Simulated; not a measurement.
**AlSO (doublet): PBE, revPBE, r2SCAN, B97M-V, PBE0, B3LYP over vertical spin and charge gaps and displaced geometries, cc-pVDZ**

Aim: run AlSO (doublet) with these functionals over vertical spin and charge gaps and displaced geometries, and hold them against the top wave-function level at the same points.

Computed with an electronic-structure code, Gaussian basis. Level: cc-pVDZ, all electrons in the functionals.

Plan: PBE, revPBE, r2SCAN, B97M-V, PBE0, B3LYP, at charge 0, doublet; charge 0, quartet; charge 1, singlet; charge 1, triplet; displaced geometry v1; displaced geometry v2 (not every functional at every point).

25 further runs of the same task are left out: 12 for a known fault of the program, 4 that didn't finish, 9 set aside as unsound or not needed. Runs told in other sessions of the task aren't counted.

**1. The geometry**

The geometry is a PBE0/def2-TZVP stationary point (not a proven minimum).

3 atoms, charge 0, spin multiplicity 2.

Atoms are counted from 1 here; the program's logs count them from 0.

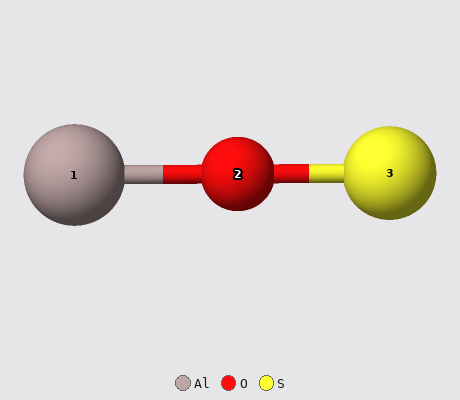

The geometry (aluminium light grey, oxygen red, sulfur yellow); atoms are numbered from 1 in the order of the file.

No dispersion term is added; B97M-V holds VV10 nonlocal correlation. B3LYP takes the VWN-RPA correlation.

The geometry shown and the zero of energy belong to the point charge 0, doublet. The yardstick, UCCSDT(Q), and other wave-function levels (R restricted, U unrestricted, valence and pair active spaces) come from earlier runs.

**2. PBE, charge 0, doublet**

File in.yaml:

```yaml
crystal:
  periodic: [false, false, false]
  atoms:
    - {symbol: Al, position_ang: [0.000000, 0.000000, 1.679600]}
    - {symbol: O, position_ang: [0.000000, 0.000000, -0.041100]}
    - {symbol: S, position_ang: [0.000000, 0.000000, -1.638500]}
basis:
  gaussian: {orbitals: cc-pVDZ}
magnetization: {spin_polarized: true, initial_magnetization: 1}
hamiltonian: {xc: {name: PBE}}
output: {orbitals: {seedname: orbitals}}
```

The run is started by

```console
> dft run in.yaml --threads 1 --pin off --events-out ev --progress --plain --max-ram 2393MiB
```

Output, cut to the lines that bear on the results:

```text
Functional definition: PBE
  name "PBE"
  cite "Perdew, Burke & Ernzerhof, Phys. Rev. Lett. 77, 3865 (1996) doi:10.1103/PhysRevLett.77.3865"
  parent pbe
[...]
503 factors; integrals over basis functions are off by at most 1.2e-3 eV
[...]
mean field -19468.14098180 eV, -715.4409851011 hartree, gradient 4.5e-5 eV, S^2 0.752188; 4 other end points of the search recorded, 0 dependent functions left out
reference -19468.14101136 eV, -715.4409861874 hartree; 19, 18 occupied and 31, 32 virtual orbitals, 503 factors
Total energy: -19468.14101136 eV, -715.4409861874 hartree
```

Run time: 2.6 s. Hardware: 1 thread of INTEL XEON PLATINUM 8581C at 2.10GHz, shared host.

From the report: ⟨S²⟩ of the determinant 0.752 (pure doublet: 0.75).

**3. PBE, charge 0, quartet**

Edit in.yaml of step 2 so:

```diff
@@ -8,3 +8,3 @@
   gaussian: {orbitals: cc-pVDZ}
-magnetization: {spin_polarized: true, initial_magnetization: 1}
+magnetization: {spin_polarized: true, initial_magnetization: 3}
 hamiltonian: {xc: {name: PBE}}
```

The command is unchanged.

Output, cut to the lines that bear on the results:

```text
Functional definition: PBE
  name "PBE"
  cite "Perdew, Burke & Ernzerhof, Phys. Rev. Lett. 77, 3865 (1996) doi:10.1103/PhysRevLett.77.3865"
  parent pbe
[...]
503 factors; integrals over basis functions are off by at most 1.2e-3 eV
[...]
mean field -19464.99130599 eV, -715.3252366500 hartree, gradient 2.9e-6 eV, S^2 3.757208; 17 other end points of the search recorded, 0 dependent functions left out
reference -19464.99133686 eV, -715.3252377845 hartree; 20, 17 occupied and 30, 33 virtual orbitals, 503 factors
Total energy: -19464.99133686 eV, -715.3252377845 hartree
```

Run time: 11 s. Hardware: 1 thread of INTEL XEON PLATINUM 8581C at 2.10GHz, shared host.

From the report: ⟨S²⟩ of the determinant 3.757 (pure quartet: 3.75).

From charge 0, doublet: +72.6 kcal/mol.

**4. PBE, charge 1, singlet**

Edit in.yaml of step 3 so:

```diff
@@ -8,3 +8,4 @@
   gaussian: {orbitals: cc-pVDZ}
-magnetization: {spin_polarized: true, initial_magnetization: 3}
+total_charge: 1
+magnetization: {spin_polarized: true, initial_magnetization: 0}
 hamiltonian: {xc: {name: PBE}}
```

Launched as before.

Output, cut to the lines that bear on the results:

```text
Functional definition: PBE
  name "PBE"
  cite "Perdew, Burke & Ernzerhof, Phys. Rev. Lett. 77, 3865 (1996) doi:10.1103/PhysRevLett.77.3865"
  parent pbe
[...]
503 factors; integrals over basis functions are off by at most 1.2e-3 eV
[...]
mean field -19459.74389381 eV, -715.1323978095 hartree, gradient 9.8e-6 eV, S^2 1.007963; 20 other end points of the search recorded, 0 dependent functions left out
reference -19459.74392540 eV, -715.1323989702 hartree; 18, 18 occupied and 32, 32 virtual orbitals, 503 factors
Total energy: -19459.74392540 eV, -715.1323989702 hartree
```

It took 11 s on 1 thread of INTEL XEON PLATINUM 8581C at 2.10GHz, shared host.

From the report: ⟨S²⟩ of the determinant 1.008 (pure singlet: 0.00). The determinant of PBE (⟨S²⟩ 1.01) is far from a pure spin state, so its energy mixes those of several spin states; that is harmless only where they are near-degenerate.

From charge 0, doublet: +193.6 kcal/mol.

**5. PBE, charge 1, triplet**

Edit in.yaml of step 4 so:

```diff
@@ -9,3 +9,3 @@
 total_charge: 1
-magnetization: {spin_polarized: true, initial_magnetization: 0}
+magnetization: {spin_polarized: true, initial_magnetization: 2}
 hamiltonian: {xc: {name: PBE}}
```

Launched as before.

Output, cut to the lines that bear on the results:

```text
Functional definition: PBE
  name "PBE"
  cite "Perdew, Burke & Ernzerhof, Phys. Rev. Lett. 77, 3865 (1996) doi:10.1103/PhysRevLett.77.3865"
  parent pbe
[...]
503 factors; integrals over basis functions are off by at most 1.2e-3 eV
[...]
mean field -19460.01232678 eV, -715.1422625390 hartree, gradient 5.0e-6 eV, S^2 2.005680; 13 other end points of the search recorded, 0 dependent functions left out
reference -19460.01235829 eV, -715.1422636970 hartree; 19, 17 occupied and 31, 33 virtual orbitals, 503 factors
Total energy: -19460.01235829 eV, -715.1422636970 hartree
```

Run time: 7 s. Hardware: 1 thread of INTEL XEON PLATINUM 8581C at 2.10GHz, shared host.

From the report: ⟨S²⟩ of the determinant 2.006 (pure triplet: 2.00).

From charge 0, doublet: +187.5 kcal/mol.

**6. PBE, displaced geometry v1**

File in.yaml:

```yaml
crystal:
  periodic: [false, false, false]
  atoms:
    - {symbol: Al, position_ang: [-0.015433, -0.009008, 1.701240]}
    - {symbol: O, position_ang: [-0.016266, -0.025151, -0.030613]}
    - {symbol: S, position_ang: [0.031698, 0.034159, -1.670627]}
basis:
  gaussian: {orbitals: cc-pVDZ}
magnetization: {spin_polarized: true, initial_magnetization: 1}
hamiltonian: {xc: {name: PBE}}
output: {orbitals: {seedname: orbitals}}
```

Launched as before.

Output, cut to the lines that bear on the results:

```text
Functional definition: PBE
  name "PBE"
  cite "Perdew, Burke & Ernzerhof, Phys. Rev. Lett. 77, 3865 (1996) doi:10.1103/PhysRevLett.77.3865"
  parent pbe
[...]
503 factors; integrals over basis functions are off by at most 1.2e-3 eV
[...]
mean field -19468.20597279 eV, -715.4433734761 hartree, gradient 1.4e-6 eV, S^2 0.752181; 5 other end points of the search recorded, 0 dependent functions left out
reference -19468.20600247 eV, -715.4433745667 hartree; 19, 18 occupied and 31, 32 virtual orbitals, 503 factors
Total energy: -19468.20600247 eV, -715.4433745667 hartree
```

Run time: 13 s. Hardware: 1 thread of INTEL XEON PLATINUM 8581C at 2.10GHz, shared host.

From the report: ⟨S²⟩ of the determinant 0.752 (pure doublet: 0.75).

From charge 0, doublet: -1.5 kcal/mol.

**7. PBE, displaced geometry v2**

File in.yaml:

```yaml
crystal:
  periodic: [false, false, false]
  atoms:
    - {symbol: Al, position_ang: [0.084376, 0.005225, 1.674598]}
    - {symbol: O, position_ang: [-0.080498, 0.013599, -0.034509]}
    - {symbol: S, position_ang: [-0.003878, -0.018825, -1.640089]}
basis:
  gaussian: {orbitals: cc-pVDZ}
magnetization: {spin_polarized: true, initial_magnetization: 1}
hamiltonian: {xc: {name: PBE}}
output: {orbitals: {seedname: orbitals}}
```

Launched as before.

Output, cut to the lines that bear on the results:

```text
Functional definition: PBE
  name "PBE"
  cite "Perdew, Burke & Ernzerhof, Phys. Rev. Lett. 77, 3865 (1996) doi:10.1103/PhysRevLett.77.3865"
  parent pbe
[...]
503 factors; integrals over basis functions are off by at most 1.2e-3 eV
[...]
mean field -19468.14966631 eV, -715.4413042510 hartree, gradient 7.0e-6 eV, S^2 0.752243; 5 other end points of the search recorded, 0 dependent functions left out
reference -19468.14969579 eV, -715.4413053344 hartree; 19, 18 occupied and 31, 32 virtual orbitals, 503 factors
Total energy: -19468.14969579 eV, -715.4413053344 hartree
```

It took 5.5 s on 1 thread of INTEL XEON PLATINUM 8581C at 2.10GHz, shared host.

From the report: ⟨S²⟩ of the determinant 0.752 (pure doublet: 0.75).

From charge 0, doublet: -0.2 kcal/mol.

**8. revPBE, charge 0, doublet**

File in.yaml:

```yaml
crystal:
  periodic: [false, false, false]
  atoms:
    - {symbol: Al, position_ang: [0.000000, 0.000000, 1.679600]}
    - {symbol: O, position_ang: [0.000000, 0.000000, -0.041100]}
    - {symbol: S, position_ang: [0.000000, 0.000000, -1.638500]}
basis:
  gaussian: {orbitals: cc-pVDZ}
magnetization: {spin_polarized: true, initial_magnetization: 1}
hamiltonian: {xc: {name: revPBE}}
```

Launched as before.

Output, cut to the lines that bear on the results:

```text
Functional definition: revPBE
  name "revPBE"
  cite "Zhang & Yang, Phys. Rev. Lett. 80, 890 (1998) doi:10.1103/PhysRevLett.80.890"
  cite "Perdew, Burke & Ernzerhof, Phys. Rev. Lett. 77, 3865 (1996) doi:10.1103/PhysRevLett.77.3865"
[...]
503 factors; integrals over basis functions are off by at most 1.2e-3 eV
[...]
mean field -19474.49612567 eV, -715.6745323309 hartree, gradient 4.8e-5 eV, S^2 0.752351; 4 other end points of the search recorded, 0 dependent functions left out
reference -19474.49616249 eV, -715.6745336838 hartree; 19, 18 occupied and 31, 32 virtual orbitals, 503 factors
Total energy: -19474.49616249 eV, -715.6745336838 hartree
```

Run time: 2.6 s. Hardware: 1 thread of INTEL XEON PLATINUM 8581C at 2.10GHz, shared host.

From the report: ⟨S²⟩ of the determinant 0.752 (pure doublet: 0.75).

**9. revPBE, charge 0, quartet**

Edit in.yaml of step 8 so:

```diff
@@ -8,3 +8,3 @@
   gaussian: {orbitals: cc-pVDZ}
-magnetization: {spin_polarized: true, initial_magnetization: 1}
+magnetization: {spin_polarized: true, initial_magnetization: 3}
 hamiltonian: {xc: {name: revPBE}}
```

Launched as before.

Output, cut to the lines that bear on the results:

```text
Functional definition: revPBE
  name "revPBE"
  cite "Zhang & Yang, Phys. Rev. Lett. 80, 890 (1998) doi:10.1103/PhysRevLett.80.890"
  cite "Perdew, Burke & Ernzerhof, Phys. Rev. Lett. 77, 3865 (1996) doi:10.1103/PhysRevLett.77.3865"
[...]
503 factors; integrals over basis functions are off by at most 1.2e-3 eV
[...]
mean field -19471.39636952 eV, -715.5606183935 hartree, gradient 3.7e-6 eV, S^2 3.757972; 17 other end points of the search recorded, 0 dependent functions left out
reference -19471.39640782 eV, -715.5606198009 hartree; 20, 17 occupied and 30, 33 virtual orbitals, 503 factors
Total energy: -19471.39640782 eV, -715.5606198009 hartree
```

Wall time 11 s (1 thread of INTEL XEON PLATINUM 8581C at 2.10GHz, shared host).

From the report: ⟨S²⟩ of the determinant 3.758 (pure quartet: 3.75).

From charge 0, doublet: +71.5 kcal/mol.

**10. revPBE, charge 1, singlet**

Edit in.yaml of step 9 so:

```diff
@@ -8,3 +8,4 @@
   gaussian: {orbitals: cc-pVDZ}
-magnetization: {spin_polarized: true, initial_magnetization: 3}
+total_charge: 1
+magnetization: {spin_polarized: true, initial_magnetization: 0}
 hamiltonian: {xc: {name: revPBE}}
```

The command is unchanged.

Output, cut to the lines that bear on the results:

```text
Functional definition: revPBE
  name "revPBE"
  cite "Zhang & Yang, Phys. Rev. Lett. 80, 890 (1998) doi:10.1103/PhysRevLett.80.890"
  cite "Perdew, Burke & Ernzerhof, Phys. Rev. Lett. 77, 3865 (1996) doi:10.1103/PhysRevLett.77.3865"
[...]
503 factors; integrals over basis functions are off by at most 1.2e-3 eV
[...]
mean field -19466.14098263 eV, -715.3674864873 hartree, gradient 5.9e-6 eV, S^2 1.009569; 19 other end points of the search recorded, 0 dependent functions left out
reference -19466.14102193 eV, -715.3674879317 hartree; 18, 18 occupied and 32, 32 virtual orbitals, 503 factors
Total energy: -19466.14102193 eV, -715.3674879317 hartree
```

Run time: 11 s. Hardware: 1 thread of INTEL XEON PLATINUM 8581C at 2.10GHz, shared host.

From the report: ⟨S²⟩ of the determinant 1.010 (pure singlet: 0.00). The determinant of revPBE (⟨S²⟩ 1.01) is far from a pure spin state, so its energy mixes those of several spin states; that is harmless only where they are near-degenerate.

From charge 0, doublet: +192.7 kcal/mol.

**11. r2SCAN, charge 0, doublet**

Edit in.yaml of step 10 so:

```diff
@@ -8,4 +8,4 @@
   gaussian: {orbitals: cc-pVDZ}
-total_charge: 1
-magnetization: {spin_polarized: true, initial_magnetization: 0}
-hamiltonian: {xc: {name: revPBE}}
+magnetization: {spin_polarized: true, initial_magnetization: 1}
+hamiltonian: {xc: {name: r2SCAN}}
+output: {forces: true}
```

Launched as before.

Output:

```text
Functional definition: r2SCAN
  name "r2SCAN"
  cite "Furness, Kaplan, Ning, Perdew & Sun, J. Phys. Chem. Lett. 11, 8208 (2020) doi:10.1021/acs.jpclett.0c02405"
  cite "Furness, Kaplan, Ning, Perdew & Sun, J. Phys. Chem. Lett. 11, 9248 (2020) doi:10.1021/acs.jpclett.0c03077"
  parent r2scan
  parameter k0 = 0.174
  parameter k1 = 0.065
  parameter a1 = 4.9479
  exchange = r2scan_x(k0 = k0, k1 = k1, a1 = a1)
  correlation = r2scan_c
503 factors; integrals over basis functions are off by at most 1.2e-3 eV
mean field evaluation 1: about -19471.7121 eV, gradient 3.4e1 eV
mean field evaluation 2: about -19409.8203 eV, gradient 1.1e2 eV
mean field evaluation 4: about -19475.8611 eV, gradient 3.4e0 eV
mean field evaluation 8: about -19475.9425 eV, gradient 4.7e-2 eV
mean field evaluation 16: about -19475.9425 eV, gradient 5.1e-5 eV
mean field -19475.94248185 eV, -715.7276849400 hartree, gradient 5.1e-5 eV, S^2 0.754608; 2 other end points of the search recorded, 0 dependent functions left out
the calculation of the forces begins
reference -19475.94249290 eV, -715.7276853461 hartree; 19, 18 occupied and 31, 32 virtual orbitals, 503 factors
Total energy: -19475.94249290 eV, -715.7276853461 hartree
Atom 0 at     0.000000     0.000000     1.679600 Å, force    -0.000000     0.000000     0.960370 eV/Å
Atom 1 at     0.000000     0.000000    -0.041100 Å, force     0.000000    -0.000000     0.618476 eV/Å
Atom 2 at     0.000000     0.000000    -1.638500 Å, force    -0.000000     0.000000    -1.578846 eV/Å
Dipole moment:     0.000000     0.000000     0.197091 e Å
```

It took 3.3 s on 1 thread of INTEL XEON PLATINUM 8581C at 2.10GHz, shared host.

From the report: ⟨S²⟩ of the determinant 0.755 (pure doublet: 0.75).

**12. r2SCAN, charge 0, quartet**

Edit in.yaml of step 11 so:

```diff
@@ -8,3 +8,3 @@
   gaussian: {orbitals: cc-pVDZ}
-magnetization: {spin_polarized: true, initial_magnetization: 1}
+magnetization: {spin_polarized: true, initial_magnetization: 3}
 hamiltonian: {xc: {name: r2SCAN}}
```

The command is unchanged.

Output:

```text
Functional definition: r2SCAN
  name "r2SCAN"
  cite "Furness, Kaplan, Ning, Perdew & Sun, J. Phys. Chem. Lett. 11, 8208 (2020) doi:10.1021/acs.jpclett.0c02405"
  cite "Furness, Kaplan, Ning, Perdew & Sun, J. Phys. Chem. Lett. 11, 9248 (2020) doi:10.1021/acs.jpclett.0c03077"
  parent r2scan
  parameter k0 = 0.174
  parameter k1 = 0.065
  parameter a1 = 4.9479
  exchange = r2scan_x(k0 = k0, k1 = k1, a1 = a1)
  correlation = r2scan_c
503 factors; integrals over basis functions are off by at most 1.2e-3 eV
mean field evaluation 1: about -19467.7902 eV, gradient 3.7e1 eV
mean field evaluation 2: about -19403.9277 eV, gradient 1.1e2 eV
mean field evaluation 4: about -19472.5332 eV, gradient 2.9e0 eV
mean field evaluation 8: about -19472.5911 eV, gradient 4.2e-1 eV
mean field evaluation 16: about -19472.6296 eV, gradient 2.0e-1 eV
mean field evaluation 32: about -19467.7902 eV, gradient 3.7e1 eV
mean field evaluation 64: about -19470.9406 eV, gradient 1.0e-1 eV
mean field evaluation 96: about -19472.8762 eV, gradient 1.3e-1 eV
mean field evaluation 128: about -19472.1576 eV, gradient 4.1e-6 eV
mean field evaluation 160: about -19472.9007 eV, gradient 3.4e-6 eV
mean field evaluation 192: about -19472.2766 eV, gradient 1.5e0 eV
mean field evaluation 224: about -19472.8377 eV, gradient 3.9e-1 eV
mean field -19472.90074246 eV, -715.6159030794 hartree, gradient 3.4e-6 eV, S^2 3.761855; 23 other end points of the search recorded, 0 dependent functions left out
the calculation of the forces begins
reference -19472.90075452 eV, -715.6159035223 hartree; 20, 17 occupied and 30, 33 virtual orbitals, 503 factors
WARN: the results are in doubt because the forces break the atoms' symmetry
Total energy: -19472.90075452 eV, -715.6159035223 hartree
Atom 0 at     0.000000     0.000000     1.679600 Å, force    -0.000000    -0.229628     1.449511 eV/Å
Atom 1 at     0.000000     0.000000    -0.041100 Å, force     0.000000     0.476980    -1.086071 eV/Å
Atom 2 at     0.000000     0.000000    -1.638500 Å, force    -0.000000    -0.247352    -0.363440 eV/Å
Dipole moment:    -0.000000     0.063207     0.010699 e Å
In doubt: the forces break the atoms' symmetry
```

It took 30 s on 1 thread of INTEL XEON PLATINUM 8581C at 2.10GHz, shared host.

From the report: ⟨S²⟩ of the determinant 3.762 (pure quartet: 3.75). The program marks this result as in doubt; its last lines say why.

From charge 0, doublet: +70.1 kcal/mol.

**13. r2SCAN, charge 1, singlet**

Edit in.yaml of step 12 so:

```diff
@@ -8,4 +8,4 @@
   gaussian: {orbitals: cc-pVDZ}
-magnetization: {spin_polarized: true, initial_magnetization: 3}
+total_charge: 1
+magnetization: {spin_polarized: true, initial_magnetization: 0}
 hamiltonian: {xc: {name: r2SCAN}}
-output: {forces: true}
```

Same command.

Output, cut to the lines that bear on the results:

```text
Functional definition: r2SCAN
  name "r2SCAN"
  cite "Furness, Kaplan, Ning, Perdew & Sun, J. Phys. Chem. Lett. 11, 8208 (2020) doi:10.1021/acs.jpclett.0c02405"
  cite "Furness, Kaplan, Ning, Perdew & Sun, J. Phys. Chem. Lett. 11, 9248 (2020) doi:10.1021/acs.jpclett.0c03077"
  parent r2scan
[...]
503 factors; integrals over basis functions are off by at most 1.2e-3 eV
[...]
mean field -19467.38309128 eV, -715.4131331384 hartree, gradient 9.9e-6 eV, S^2 1.021909; 20 other end points of the search recorded, 0 dependent functions left out
reference -19467.38310252 eV, -715.4131335516 hartree; 18, 18 occupied and 32, 32 virtual orbitals, 503 factors
Total energy: -19467.38310252 eV, -715.4131335516 hartree
```

Wall time 22 s (1 thread of INTEL XEON PLATINUM 8581C at 2.10GHz, shared host).

From the report: ⟨S²⟩ of the determinant 1.022 (pure singlet: 0.00). The determinant of r2SCAN (⟨S²⟩ 1.02) is far from a pure spin state, so its energy mixes those of several spin states; that is harmless only where they are near-degenerate.

From charge 0, doublet: +197.4 kcal/mol.

**14. r2SCAN, charge 1, triplet**

Edit in.yaml of step 13 so:

```diff
@@ -9,3 +9,3 @@
 total_charge: 1
-magnetization: {spin_polarized: true, initial_magnetization: 0}
+magnetization: {spin_polarized: true, initial_magnetization: 2}
 hamiltonian: {xc: {name: r2SCAN}}
```

Launched as before.

Output, cut to the lines that bear on the results:

```text
Functional definition: r2SCAN
  name "r2SCAN"
  cite "Furness, Kaplan, Ning, Perdew & Sun, J. Phys. Chem. Lett. 11, 8208 (2020) doi:10.1021/acs.jpclett.0c02405"
  cite "Furness, Kaplan, Ning, Perdew & Sun, J. Phys. Chem. Lett. 11, 9248 (2020) doi:10.1021/acs.jpclett.0c03077"
  parent r2scan
[...]
503 factors; integrals over basis functions are off by at most 1.2e-3 eV
[...]
mean field -19467.70835293 eV, -715.4250862835 hartree, gradient 5.4e-6 eV, S^2 2.014368; 12 other end points of the search recorded, 0 dependent functions left out
reference -19467.70836397 eV, -715.4250866893 hartree; 19, 17 occupied and 31, 33 virtual orbitals, 503 factors
Total energy: -19467.70836397 eV, -715.4250866893 hartree
```

Wall time 16 s (1 thread of INTEL XEON PLATINUM 8581C at 2.10GHz, shared host).

From the report: ⟨S²⟩ of the determinant 2.014 (pure triplet: 2.00).

From charge 0, doublet: +189.9 kcal/mol.

**15. r2SCAN, displaced geometry v1**

File in.yaml:

```yaml
crystal:
  periodic: [false, false, false]
  atoms:
    - {symbol: Al, position_ang: [-0.015433, -0.009008, 1.701240]}
    - {symbol: O, position_ang: [-0.016266, -0.025151, -0.030613]}
    - {symbol: S, position_ang: [0.031698, 0.034159, -1.670627]}
basis:
  gaussian: {orbitals: cc-pVDZ}
magnetization: {spin_polarized: true, initial_magnetization: 1}
hamiltonian: {xc: {name: r2SCAN}}
```

Same command.

Output, cut to the lines that bear on the results:

```text
Functional definition: r2SCAN
  name "r2SCAN"
  cite "Furness, Kaplan, Ning, Perdew & Sun, J. Phys. Chem. Lett. 11, 8208 (2020) doi:10.1021/acs.jpclett.0c02405"
  cite "Furness, Kaplan, Ning, Perdew & Sun, J. Phys. Chem. Lett. 11, 9248 (2020) doi:10.1021/acs.jpclett.0c03077"
  parent r2scan
[...]
503 factors; integrals over basis functions are off by at most 1.2e-3 eV
[...]
mean field -19475.98641714 eV, -715.7292995321 hartree, gradient 9.4e-6 eV, S^2 0.754545; 6 other end points of the search recorded, 0 dependent functions left out
reference -19475.98642827 eV, -715.7292999413 hartree; 19, 18 occupied and 31, 32 virtual orbitals, 503 factors
Total energy: -19475.98642827 eV, -715.7292999413 hartree
```

It took 26 s on 1 thread of INTEL XEON PLATINUM 8581C at 2.10GHz, shared host.

From the report: ⟨S²⟩ of the determinant 0.755 (pure doublet: 0.75).

From charge 0, doublet: -1.0 kcal/mol.

(Part 1 of 3 ends here.)

Hardware for the timed runs behind this: one thread of Intel Xeon Platinum 8581C. The machines were shared, and the program was a development build.
